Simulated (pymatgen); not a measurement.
# Ca₂Si seen with X-rays and with neutrons

Ca₂Si, cubic, space group Fm3̄m (No. 225), with a = 7.170 Å (computed by DFT). The two patterns below are simulations from the same structure, for Mo Kα₁ radiation (0.7093 Å) and neutrons of 1.1545 Å (without magnetic scattering). The axis Q = 4π sin θ/λ doesn’t depend on the wavelength, so lines of the same planes stand at the same place.

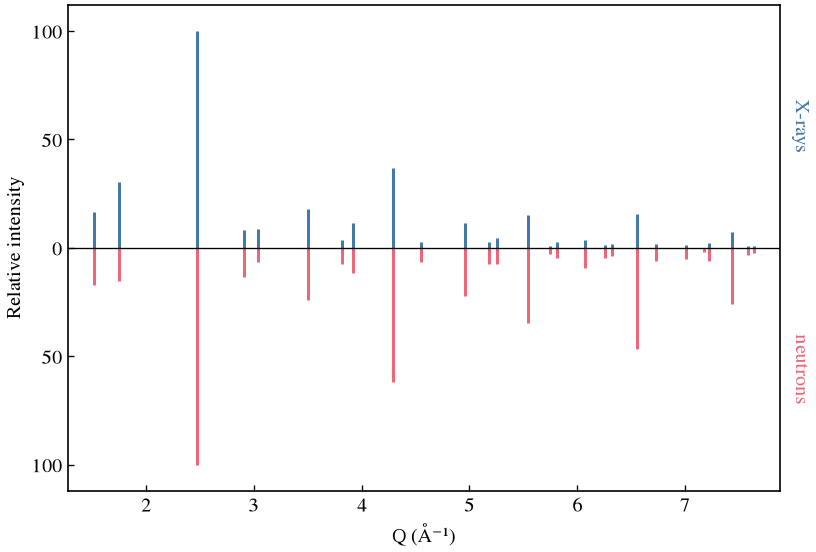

(220), at d = 2.535 Å, is the strongest line with both in the range shown. (642) goes from 16 % with X-rays to 47 % with neutrons. X-rays scatter from electrons, so Ca with 20 of them outweighs Si with 14, and the atoms' scattering falls off towards high Q. Neutrons scatter from nuclei, without such a fall-off, and with scattering lengths that have nothing to do with the number of electrons: 4.7 fm for Ca and 4.1 fm for Si. The X-ray pattern was computed with the atoms at rest, the neutron pattern with B factors of 0.8 to 0.9 Å². Both patterns are scaled to their strongest line in the range shown; lines under about 0.5 % are missing. Whether Ca₂Si takes this structure at room conditions isn't tested here.

Measured cost of the runs behind these results (pymatgen, Ca2Si), all on 1 thread of Arm Neoverse V1, shared host:

| run | wall time |
| --- | --- |
| X-ray powder pattern | 2.1 s |
| neutron powder pattern | 2.1 s |
